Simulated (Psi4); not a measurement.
**C2H5Cl (chloroethane) at M06-L/6-311+G(d,p)**

Aim: the vertical singlet–triplet gap of C2H5Cl (chloroethane) at M06-L/6-311+G**, from 2 runs. 

The calculation is run with Psi4 1.11.

**What was measured.**

From NIST CCCBDB, for the gas: dipole moment 2.05 D.

The results are compared with them further down.

### 1 The molecule

The species is C2H5Cl (8 atoms), meant as a singlet with charge 0. As SMILES, `CCCl`. Geometry: relaxed at PBE0-D4/def2-TZVP.

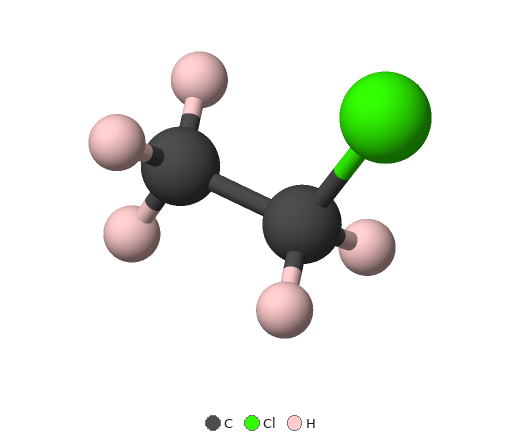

Viewed from a chosen angle; carbon dark grey, chlorine green, hydrogen pink.

### 2 Energy and gradient at M06-L/6-311+G(d,p)

input.inp

```
memory 1600 mb

molecule molecule1 {
  0 1
  C     -0.83716757     1.10700156    -0.58766703
  C      0.52354862    -1.17002393     0.44811076
  Cl     3.52775963    -0.32968162     1.74512428
  H     -2.66320992     0.52832963    -1.36470352
  H      0.25520751     2.00112548    -2.09026386
  H     -1.17274514     2.50394381     0.89098697
  H      0.89765770    -2.57195505    -1.01240187
  H     -0.53105084    -2.06872098     1.97083317
  units bohr
  symmetry c1
  no_reorient
  no_com
}

set {
  basis                6-311+G**
  reference            rks
  puream               true
  e_convergence        1e-09
  d_convergence        1e-08
  scf_type             pk
  dft_radial_points    99
  dft_spherical_points 590
}

E, wfn = gradient("m06-l", return_wfn=True)
print_variables()
```

Launch:

```sh
$ psi4 -i input.inp -o input.out -n 1
```

input.out:

```text
[...]
  Running in c1 symmetry.
[...]
  Nuclear repulsion =  103.174907663305561
[...]
  Multiplicity = 1
[...]
  Nalpha       = 17
  Nbeta        = 17
[...]
    Number of basis functions: 104
[...]
   @RKS iter   1:  -539.05404872624263   -1.00492e-01   8.21460e-03 ADIIS/DIIS
[...]
   @RKS iter  12:  -539.43792632695386   -1.25056e-12   3.82516e-09 DIIS
[...]
    Orbital Energies [Eh]
    ---------------------
    Doubly Occupied:
       1A   -101.172306     2A    -10.114475     3A    -10.059986
       4A     -9.391863     5A     -7.102370     6A     -7.091282
       7A     -7.091213     8A     -0.825057     9A     -0.712783
      10A     -0.588289    11A     -0.444316    12A     -0.424024
      13A     -0.385558    14A     -0.347114    15A     -0.346021
      16A     -0.267466    17A     -0.264815
[...]
  @RKS Final Energy:  -539.43792632695386
   => Energetics <=
    Nuclear Repulsion Energy =            103.1749076633055608
    One-Electron Energy =                -945.8730403236385200
    Two-Electron Energy =                 344.2586880274494661
    DFT Exchange-Correlation Energy =     -40.9984816940703354
    Empirical Dispersion Energy =           0.0000000000000000
    VV10 Nonlocal Energy =                  0.0000000000000000
    Total Energy =                       -539.4379263269538569
[...]
 Multipole Moments:
 ------------------------------------------------------------------------------------
     Multipole            Electronic (a.u.)      Nuclear  (a.u.)        Total (a.u.)
 ------------------------------------------------------------------------------------
 L = 1.  Multiply by 2.5417464519 to convert [e a0] to [Debye]
 Dipole X            :        -55.6308389           54.8760593           -0.7547796
 Dipole Y            :          5.4549158           -5.5899989           -0.1350831
 Dipole Z            :        -27.5629180           27.2242260           -0.3386919
 Magnitude           :                                                    0.8382433
[...]
  -Total Gradient:
     Atom            X                  Y                   Z
    ------   -----------------  -----------------  -----------------
       1       -0.000513300304     0.001332238302    -0.000465492299
       2        0.004128280563    -0.000335129906     0.002028741163
       3       -0.005047119861    -0.001351090787    -0.002189150549
       4       -0.000069489830    -0.000558108949     0.000060552705
       5        0.000417883406    -0.000534688712     0.000223050631
       6        0.000366629540    -0.000519732133     0.000326268158
       7        0.000248920133     0.001017315180     0.000200722332
       8        0.000440099950     0.000947791609    -0.000197813519
[...]
```

It took 35 s on 1 thread of Intel Xeon 6975P-C (Granite Rapids), shared host; peak memory 0.7 GiB.

### 3 The triplet at the same level

c2h5cl.json

```json
{
  "schema_name": "qcschema_input",
  "schema_version": 1,
  "molecule": {
    "schema_name": "qcschema_molecule",
    "schema_version": 2,
    "symbols": ["C", "C", "Cl", "H", "H", "H", "H", "H"],
    "geometry": [-0.83716757, 1.10700156, -0.58766703, 0.52354862, -1.17002393, 0.44811076, 3.52775963, -0.32968162, 1.74512428, -2.66320992, 0.52832963, -1.36470352, 0.25520751, 2.00112548, -2.09026386, -1.17274514, 2.50394381, 0.89098697, 0.8976577, -2.57195505, -1.01240187, -0.53105084, -2.06872098, 1.97083317],
    "molecular_charge": 0,
    "molecular_multiplicity": 3,
    "fix_symmetry": "c1"
  },
  "driver": "gradient",
  "model": {
    "method": "m06-l",
    "basis": "6-311+G**"
  },
  "keywords": {
    "reference": "uks",
    "puream": true,
    "e_convergence": 1e-09,
    "d_convergence": 1e-08,
    "scf_type": "pk",
    "dft_radial_points": 99,
    "dft_spherical_points": 590,
    "maxiter": 100,
    "scf_properties": ["MAYER_INDICES", "MULLIKEN_CHARGES", "QUADRUPOLE"]
  }
}
```

Launch:

```sh
$ psi4 --qcschema c2h5cl.json -n 1 --memory 1600MB
```

stdout:

```text
[...]
  Running in c1 symmetry.
[...]
  Nuclear repulsion =  103.174907663305561
[...]
  Multiplicity = 3
[...]
  Nalpha       = 18
  Nbeta        = 16
[...]
    Number of basis functions: 104
[...]
   @UKS iter   1:  -538.66415500086384    2.89402e-01   9.43870e-03 DIIS/ADIIS
[...]
   @UKS iter  15:  -539.18380340604676   -2.43290e-11   6.95470e-09 DIIS
[...]
   @S^2 Observed:                2.005407938E+00
[...]
  @UKS Final Energy:  -539.18380340604676
   => Energetics <=
    Nuclear Repulsion Energy =            103.1749076633055608
    One-Electron Energy =                -944.7851935280988300
    Two-Electron Energy =                 343.3847119294682670
    DFT Exchange-Correlation Energy =     -40.9582294707217613
    Empirical Dispersion Energy =           0.0000000000000000
    VV10 Nonlocal Energy =                  0.0000000000000000
    Total Energy =                       -539.1838034060467635
[...]
 Multipole Moments:
 ------------------------------------------------------------------------------------
     Multipole            Electronic (a.u.)      Nuclear  (a.u.)        Total (a.u.)
 ------------------------------------------------------------------------------------
 L = 1.  Multiply by 2.5417464519 to convert [e a0] to [Debye]
 Dipole X            :          6.4819233           -6.9319484           -0.4500251
 Dipole Y            :         -0.7871201            0.7252773           -0.0618428
 Dipole Z            :          3.2370990           -3.4421857           -0.2050868
 Magnitude           :                                                    0.4984052
 L = 2.  Multiply by 1.3450342976 to convert [e a0^2] to [Debye ang]
 Quadrupole XX       :       -163.3974562          139.8804017          -23.5170545
 Quadrupole XY       :         23.9573147          -25.1760788           -1.2187642
[...]
  -Total Gradient:
     Atom            X                  Y                   Z
    ------   -----------------  -----------------  -----------------
       1        0.008432564691     0.015137336217     0.001489951019
       2        0.113224933830     0.000233471239     0.054182789479
       3       -0.124574256090    -0.031072989142    -0.054419318002
       4        0.000780656229    -0.007535909987     0.001644653193
       5       -0.001591529536    -0.002513897689     0.001669063686
       6       -0.000062019541    -0.003054720637    -0.001525817230
       7        0.000238496527     0.014991149624     0.001957874912
       8        0.003566316220     0.013815996652    -0.004991921192
[...]
```

The result, in JSON:

```text
{
 "driver": "gradient",
 "model": {
  "method": "m06-l",
  "basis": "6-311+G**"
 },
 "success": true,
 "return_result": [0.008432564691194064, 0.015137336217184931, 0.0014899510187886995, 0.11322493383031898, 0.0002334712392256244, 0.05418278947933529, -0.1245742560902537, -0.03107298914198986, -0.05441931800164658, 0.0007806562292664021, -0.007535909986668976, 0.001644653192907658, -0.0015915295362457504, -0.002513897688933661, 0.0016690636862591035, -6.201954079226163e-05, -0.0030547206369107294, -0.0015258172299497108, 0.00023849652699635404, 0.014991149623543837, 0.001957874912127233, 0.0035663162195816722, 0.013815996652150428, -0.004991921192207899],
 "properties": {
  "calcinfo_nbasis": 104,
  "calcinfo_nmo": 104,
  "calcinfo_nalpha": 18,
  "calcinfo_nbeta": 16,
  "calcinfo_natom": 8,
  "nuclear_repulsion_energy": 103.17490766330556,
  "return_energy": -539.1838034060468,
  "return_gradient": [0.008432564691194064, 0.015137336217184931, 0.0014899510187886995, 0.11322493383031898, 0.0002334712392256244, 0.05418278947933529, -0.1245742560902537, -0.03107298914198986, -0.05441931800164658, 0.0007806562292664021, -0.007535909986668976, 0.001644653192907658, -0.0015915295362457504, -0.002513897688933661, 0.0016690636862591035, -6.201954079226163e-05, -0.0030547206369107294, -0.0015258172299497108, 0.00023849652699635404, 0.014991149623543837, 0.001957874912127233, 0.0035663162195816722, 0.013815996652150428, -0.004991921192207899],
  "scf_one_electron_energy": -944.7851935280988,
  "scf_two_electron_energy": 343.38471192946827,
  "scf_xc_energy": -40.95822947072176,
  "scf_dipole_moment": [-0.4500251170879297, -0.0618428214007809, -0.20508678363680843],
  "scf_total_energy": -539.1838034060468,
  "scf_total_gradient": [0.008432564691194064, 0.015137336217184931, 0.0014899510187886995, 0.11322493383031898, 0.0002334712392256244, 0.05418278947933529, -0.1245742560902537, -0.03107298914198986, -0.05441931800164658, 0.0007806562292664021, -0.007535909986668976, 0.001644653192907658, -0.0015915295362457504, -0.002513897688933661, 0.0016690636862591035, -6.201954079226163e-05, -0.0030547206369107294, -0.0015258172299497108, 0.00023849652699635404, 0.014991149623543837, 0.001957874912127233, 0.0035663162195816722, 0.013815996652150428, -0.004991921192207899],
  "scf_iterations": 15
 }
}
```

It took 59 s on 1 thread of Intel Xeon 6975P-C (Granite Rapids), shared host; peak memory 0.7 GiB.

### 4 What came out

Level: M06-L/6-311+G**.

| quantity | value |
| --- | --- |
| singlet: total energy | -539.43793 Eh |
| singlet: dipole moment | 2.13 D |
| singlet: HOMO energy | -7.21 eV |
| singlet: LUMO energy | -0.05 eV |
| singlet: HOMO–LUMO gap | 7.15 eV |
| singlet: largest force on an atom | 0.291 eV/Å |
| triplet: total energy | -539.18380 Eh |
| triplet: dipole moment | 1.27 D |
| triplet: HOMO energy (highest over α and β) | -1.04 eV |
| triplet: ⟨S²⟩ | 2.005 |
| triplet: largest force on an atom | 7.171 eV/Å |
| vertical energy of the triplet above the singlet | 6.915 eV |

In words: At this shape the triplet lies 6.92 eV (667 kJ/mol) above the singlet. The largest force (singlet) is 0.29 eV/Å: the shape isn't a stationary point for this species at this level. At M06-L/6-311+G**: The measured dipole moment is 2.05 D (NIST CCCBDB); the computed value is 0.08 D (4 %) too high.
